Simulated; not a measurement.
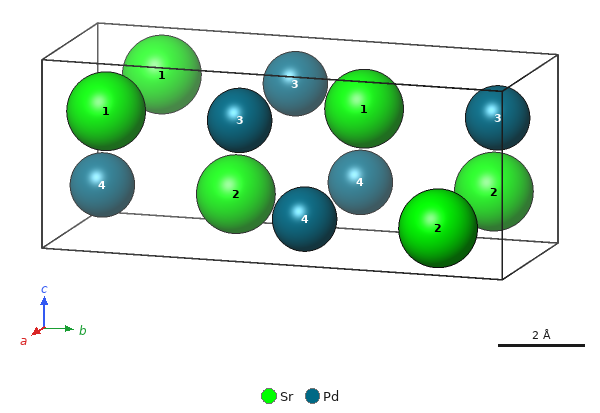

Figure 1. The structure as given in the input (spheres-only view of the cell 2 times as large as that of the calculation, set on its symmetry axes, seen slightly off an axis; atoms are numbered from 1 in the order of the input).

**Run report: SrPd (charge +0.5), single-point calculation**

- system: SrPd (Cmcm, 4 atoms in the cell, total charge +0.5)
- method: DFT PBE, scalar-relativistic, plane waves, PAW, no spin polarisation

The structure derives from a Materials Project entry. Figures and captions count atoms from 1; the log counts them from 0 in places.

## The input
```yaml
crystal:
  lattice:
    - [2.126164465, -5.66968484, 0.0]
    - [2.126164465, 5.66968484, 0.0]
    - [0.0, 0.0, 4.52183715]
  atoms:
    - { symbol: Sr, position: [0.86068655, 0.13931345, 0.75] }
    - { symbol: Sr, position: [0.13931345, 0.86068655, 0.25] }
    - { symbol: Pd, position: [0.57059172, 0.42940828, 0.75] }
    - { symbol: Pd, position: [0.42940828, 0.57059172, 0.25] }
total_charge: 0.5
basis:
  ecutwfc: 420
  fft_grid_basis: typed
kpoints:
  mp_grid: { grid: [8, 8, 8] }
hamiltonian:
  xc: pbe
scf:
  occupations: { method: gaussian, width: 0.05 }
output:
  forces: true
  stress: true
  eigenvalues: true
  bader: true
  write_density: true
  volumetric_format: npy
```

Run as:
```bash
dft run input.yaml --threads 1 --pin off --max-ram 2560MiB --backend cpu --events-out ev --progress --plain --runs-dir out
```

## What the program printed
```
Engine: dft, aarch64-unknown-linux-gnu
Pseudopotentials: kind: paw
Pseudopotential: Sr, paw, valence charge 10, recommended cutoff 420 eV (normal), Sr.paw
Pseudopotential: Pd, paw, valence charge 18, recommended cutoff 420 eV (normal), Pd.paw
Functional definition: PBE
  parameter kappa = 0.804
  parameter beta = 0.06672455060314922
  exchange = pbe_x(kappa = kappa, mu = beta*pi^2/3)
  correlation = pbe_c(beta = beta)
Crystal: 4 atoms, lattice volume = 109.019 Å³
Basis set: ecut = 420 eV, 2143 PW (Γ), exchange–correlation on 90×90×64 points (8 copies of the dense FFT grid, shifted against one another)
Bands: 34, of which v1, the nominal top of the filled ones, is band 28 counted from 1 (27 counted from 0)
Symmetry: 8 space group operations
Space group: Cmcm (ITA 63), of the structure as read, at distance tolerance 4.8e-5 Å
k-points: 105 of 512
Non-local potential: Sr, projectors of the file, l = 0: 3, l = 1: 2, l = 2: 2
Non-local potential: Pd, projectors of the file, l = 0: 2, l = 1: 2, l = 2: 2, l = 3: 1
PAW form: soft (Blöchl's): semilocal exchange-correlation on the pseudo side does not see the compensation charge
PAW one-centre angular grid: Sr, 110 points (default); XC on 64 Gauss nodes
PAW one-centre angular grid: Pd, 590 points (default); XC on 64 Gauss nodes
Initial density: superposition of atomic densities (neutral atoms scaled as one to the charged cell's electrons: chi_scale 0, normalization atom), corrected by the library's trained network
Initial wavefunctions: pseudopotential atomic-orbital guess
Functional: x = pbe(κ = 0.804, μ = 0.2195149727645171), c = pbe(β = 0.06672455060314922)
SCF iter   1: F=—  HF=-21042.635414 eV  |F-HF|=—  |Δ(HF+E_count)|=         —  Δρ=5.81e-2  dr2=5.58e0  ethr=1.77e-3  ⟨swp⟩=9.0  Hψ=17732  notcnv=0
preconditioner: auto → Kerker (q_TF=auto, 2.438 Å⁻¹)  [metal: Δε(μ)=0.016 eV  Ē_g=10.011 eV  σ=0.050 eV  W_gap=0.17  n_scr=26 (ndim 8)  ℏωp=21.2 eV  f_vac=0.000  D(μ)=1.52/eV (n_scr^D=8)]
SCF iter   2: F=—  HF=-21041.666408 eV  |F-HF|=—  |Δ(HF+E_count)|=   9.69e-1  Δρ=1.53e-2  dr2=2.51e-1  ethr=1.77e-3  ⟨swp⟩=3.1  Hψ=9730  notcnv=0  defer=180
SCF iter   3: F=—  HF=-21041.646371 eV  |F-HF|=—  |Δ(HF+E_count)|=   2.00e-2  Δρ=5.08e-3  dr2=1.02e-1  ethr=4.53e-4  ⟨swp⟩=2.0  Hψ=5653  notcnv=0  defer=180
SCF iter   4: F=—  HF=-21041.633709 eV  |F-HF|=—  |Δ(HF+E_count)|=   1.27e-2  Δρ=1.95e-3  dr2=8.39e-3  ethr=1.85e-4  ⟨swp⟩=2.7  Hψ=5298  notcnv=0  defer=180
SCF iter   5: F=—  HF=-21041.632580 eV  |F-HF|=—  |Δ(HF+E_count)|=   1.13e-3  Δρ=7.28e-4  dr2=1.86e-3  ethr=1.51e-5  ⟨swp⟩=2.6  Hψ=5944  notcnv=0  defer=180
SCF iter   6: F=—  HF=-21041.632371 eV  |F-HF|=—  |Δ(HF+E_count)|=   2.10e-4  Δρ=1.51e-4  dr2=4.01e-5  ethr=3.35e-6  ⟨swp⟩=2.1  Hψ=4379  notcnv=0  defer=180
SCF iter   7: F=—  HF=-21041.632391 eV  |F-HF|=—  |Δ(HF+E_count)|=   1.99e-5  Δρ=6.82e-5  dr2=8.03e-6  ethr=7.22e-8  ⟨swp⟩=2.0  Hψ=5240  notcnv=0  defer=180
SCF iter   8: F=—  HF=-21041.632392 eV  |F-HF|=—  |Δ(HF+E_count)|=   1.28e-6  Δρ=1.21e-5  dr2=2.87e-7  ethr=1.45e-8  ⟨swp⟩=2.0  Hψ=4609  notcnv=0  defer=180
SCF iter   9: F=-21041.632392 eV  HF=-21041.632392 eV  |F-HF|=5.98e-9  |Δ(HF+E_count)|=   5.40e-8  Δρ=3.67e-6  dr2=3.08e-8  ethr=1.80e-10  ⟨swp⟩=12.1  Hψ=17530  notcnv=0
SCF 1 converged in 9 iterations: F = -21041.632392 eV  dr2 = 3.08e-8
  greatest PAW one-centre occupation: 0.999 electrons in one spin orbital (limit 2), on the Pd atom at site 3 (counted from 0), in its partial waves of l = 0
```

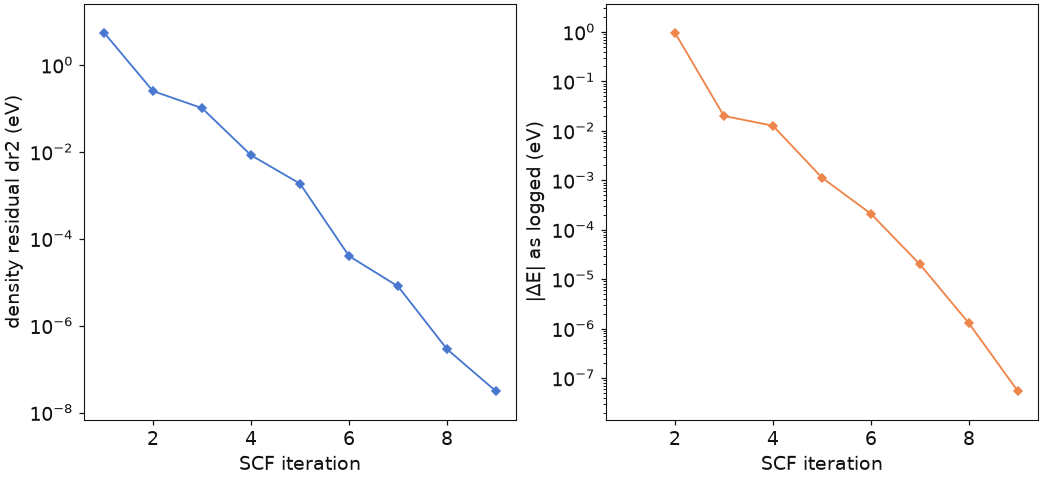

Figure 2. Convergence of the self-consistent field: density residual dr2 and size of the energy change against the SCF iteration. The residual falls at every step.

```
SCF converged after 9 iterations
Free energy (F): -21041.632392 eV
Harris-Foulkes:  -21041.632392 eV  (|F-HF|=5.98e-9)
Internal energy: -21041.629125 eV  (E = F + TS)
E sigma→0 (E₀):  -21041.630759 eV
Entropy (-TS):   -0.003267 eV (-0.817 meV/atom)
Fermi energy:    10.104574 eV
--- Per-component energies (eV) ---
  E_band       = -749.475204
  E_kinetic    = 1517.608309
  E_local      = -7286.820850  (includes V_loc(G=0)·N_el)
  E_nonlocal   = 837.734207
  E_hartree    = 2833.932824
  E_xc         = -679.755229
  E_vxc        = -741.503889  (∫ρ·V_xc dr)
  E_paw        = -12891.582168  (= ΣΔE_a)
  E_vpaw       = -744.365231  (= ΣTr[D̂ρ^β])
  E_aug_tail   = 0.000409  (compensation charges beyond the density's cutoff)
  E_ewald      = -5372.746627
  E_smearing   = -0.003267  (= −TS)
  E_closure    = -0.000000  (closes the sum)
  E_deformation_potential = 8.206334  (in the stress; not in F)
  Σ components = -21041.632392   (vs F -21041.632392, Δ=0.00e0)
--- Forces (eV/Å), atoms counted from 1 ---
  atom   1  Sr     0.00000000    -0.02030184     0.00000000
  atom   2  Sr    -0.00000000     0.02030184    -0.00000000
  atom   3  Pd    -0.00000000     0.11849871    -0.00000000
  atom   4  Pd     0.00000000    -0.11849871     0.00000000
  max |Σ_I F_I| component: 0.00e0 eV/Å
--- Stress (GPa, compression-positive) ---
        3.850175      -0.000000      -0.000000
       -0.000000       2.733060      -0.000000
       -0.000000      -0.000000       2.941277
  P = ⅓ Tr σ = 3.1748 GPa (31.748 kbar)
--- Band table (eV; the first three rows and the last of 105) ---
  k-point 0: bands = ["-73.3561", "-73.3394", "-39.1745", "-39.1262", "-39.1013", "-39.0818", "-39.0708", "-39.0459", "-24.6983", "-24.6562", "-6.9253", "-6.8061", "-6.6887", "-6.6269", "-6.6223", "-6.6049", "5.8826", "7.2476", "7.3854", "7.4399", "7.6093", "7.9941", "8.0805", "8.5740", "8.7283", "8.8028", "9.0671", "9.9870", "12.1490", "12.8786", "13.3771", "13.6642", "14.0704", "14.1464"]
  k-point 1: bands = ["-73.3555", "-73.3400", "-39.1737", "-39.1292", "-39.1005", "-39.0825", "-39.0689", "-39.0457", "-24.6963", "-24.6574", "-6.9123", "-6.8110", "-6.6863", "-6.6460", "-6.6250", "-6.6161", "6.0407", "7.1433", "7.4854", "7.5538", "7.6444", "8.0243", "8.0282", "8.5665", "8.5870", "8.8033", "9.1487", "10.1180", "12.2058", "12.4507", "13.2308", "13.3770", "13.9977", "14.0754"]
  k-point 2: bands = ["-73.3537", "-73.3418", "-39.1709", "-39.1372", "-39.0984", "-39.0846", "-39.0639", "-39.0458", "-24.6907", "-24.6610", "-6.8758", "-6.8199", "-6.6946", "-6.6796", "-6.6485", "-6.6327", "6.4919", "7.0948", "7.5937", "7.7297", "7.7868", "7.9322", "8.0823", "8.2215", "8.5674", "8.9133", "9.1868", "10.4257", "11.5386", "12.3401", "12.9644", "13.0062", "13.7138", "13.8207"]
  k-point 104: bands = ["-73.3477", "-73.3477", "-39.1574", "-39.1574", "-39.0915", "-39.0915", "-39.0515", "-39.0515", "-24.6740", "-24.6740", "-6.9463", "-6.9463", "-6.6558", "-6.6558", "-6.6141", "-6.6141", "7.4230", "7.4230", "7.7727", "7.7727", "7.9121", "7.9121", "8.4412", "8.4412", "8.7473", "8.7473", "9.1271", "9.1271", "10.7248", "10.7248", "13.8419", "13.8419", "14.1262", "14.1262"]
--- Bader charges: 4 sites ---
  site symbol  charge [e]  shift [e]
     0     Sr      1.2855     0.0000
     1     Sr      1.2855     0.0000
     2     Pd     -1.0355     0.0000
     3     Pd     -1.0355     0.0000
  estimated error of the sums over rays = 4.6e-4 e
```

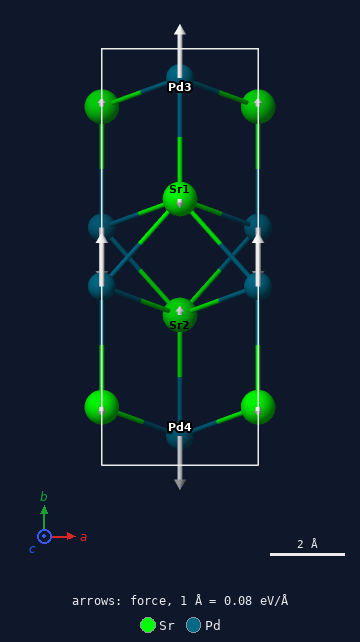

Figure 3. Forces on the atoms as white arrows (ball-and-stick view of the cell 2 times as large as that of the calculation, set on its symmetry axes, along the c axis; atoms are numbered from 1 in the order of the input). The largest act on Pd3, Pd4 (0.12 eV/Å). The geometry is not a stationary point of this energy.

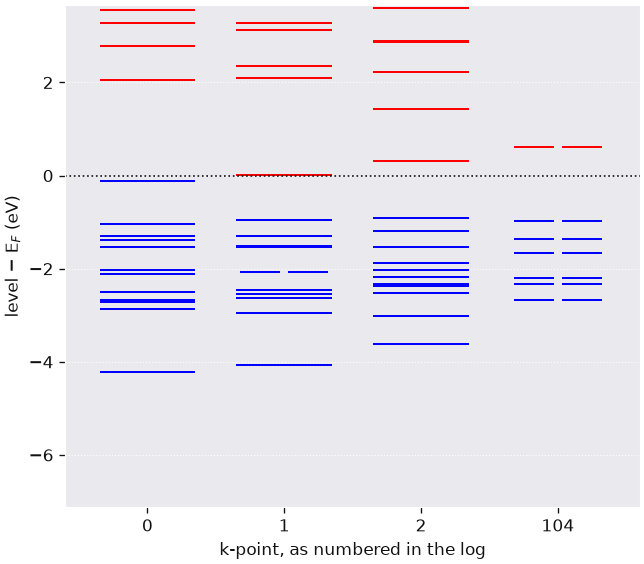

Figure 4. Kohn–Sham levels near the Fermi level (dotted) at the few k-points that the log prints; levels within 0.02 eV of each other stand side by side. The system is metallic on the full mesh.

## Results in brief

- outcome: converged
- space group (tolerance 0.01 Å): Cmcm (63)
- electrons treated: 55.500
- free energy: −21041.6324 eV
- Fermi energy: 10.105 eV
- gap on the k-point mesh: none (metallic)
- pressure: 3.17 GPa
- largest force (length of the vector): 0.118 eV/Å
- hardware: 1 thread of Arm Neoverse V1, 24 GiB of memory available, shared host
- wall time: 50 s
- peak memory: 0.53 GiB
